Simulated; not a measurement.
# Electron bands of RbScS₂ by LDA, PBEsol and r²SCAN

RbScS₂ in the trigonal space group R3̄m, with a = 3.830 Å and c = 22.656 Å. The same cell and path were run with LDA, PBEsol and r²SCAN. Each set has its zero at its own valence-band top.

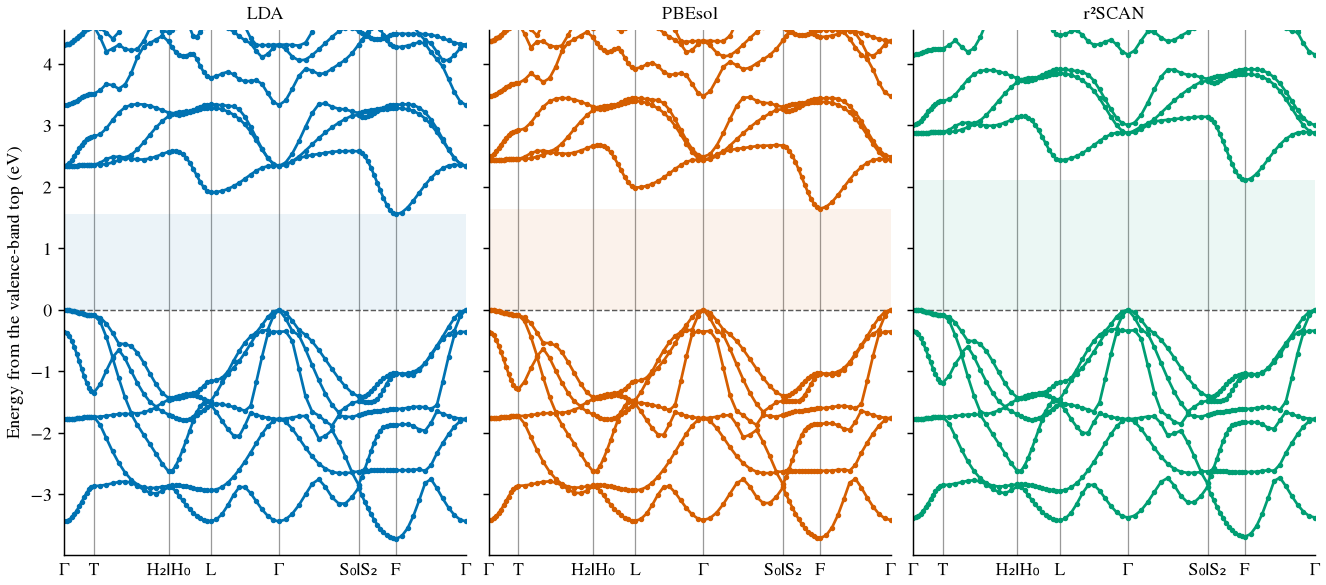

```
functional  gap on the path (eV)  smallest vertical gap (eV)  valence top  conduction bottom
       LDA                  1.55                        2.33            Γ                  F
    PBEsol                  1.64                        2.43            Γ                  F
    r²SCAN                  2.10                        2.87            Γ                  F
```

r²SCAN gives the widest gap on this path, 2.10 eV, and LDA the narrowest, 1.55 eV: 0.55 eV apart. Both band edges stay at the same points.

Values given without a source come from calculations.

What the underlying runs cost (SCF, bands and DOS, RbScS2, 4 atoms, k-mesh 8×8×8, dense mesh 14×14×14), all on 2 threads of Arm Neoverse V2, shared host:

| level | cutoff | wall time |
| --- | --- | --- |
| r2SCAN | 500 eV | 35 s |
| LDA | 420 eV | 17 s |
| PBEsol | 420 eV | 17 s |
